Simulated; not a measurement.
# Electron bands of HfB₂

HfB₂ in the hexagonal space group P6/mmm, with a = 3.140 Å and c = 3.480 Å. The bands below were taken from a PBEsol calculation by the program (a plane-wave cutoff of 420 eV and 12 × 12 × 10 k-points). Dots are the computed points. Zero is the Fermi level.

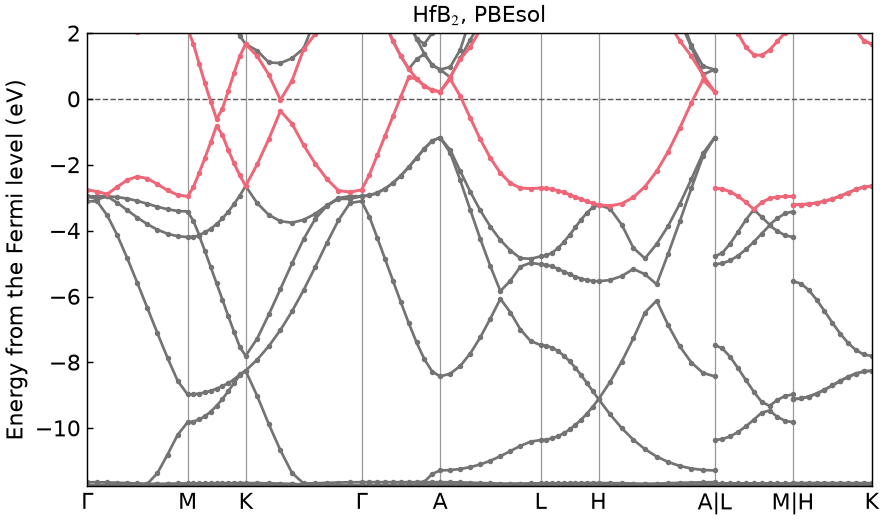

There is no gap: two bands pass through the Fermi level on the path. The lowest of them runs from −3.35 eV between L and M (about 50 % of the way from L) to 0.66 eV between A and Γ (about 40 % of the way from A). Another, higher up, runs from −0.61 eV between K and M (about 50 % of the way from K) to 4.50 eV between H and K (about 20 % of the way from H). Spin–orbit coupling is left out; with Hf in the crystal it would split and shift some of these bands, gaps included.

Run time: 5.3 s on 2 threads of Intel Xeon 6975P-C (Granite Rapids), shared host (SCF, bands and DOS, PBEsol, HfB2, 3 atoms, k-mesh 12×12×10, cutoff 420 eV, dense mesh 24×24×18).
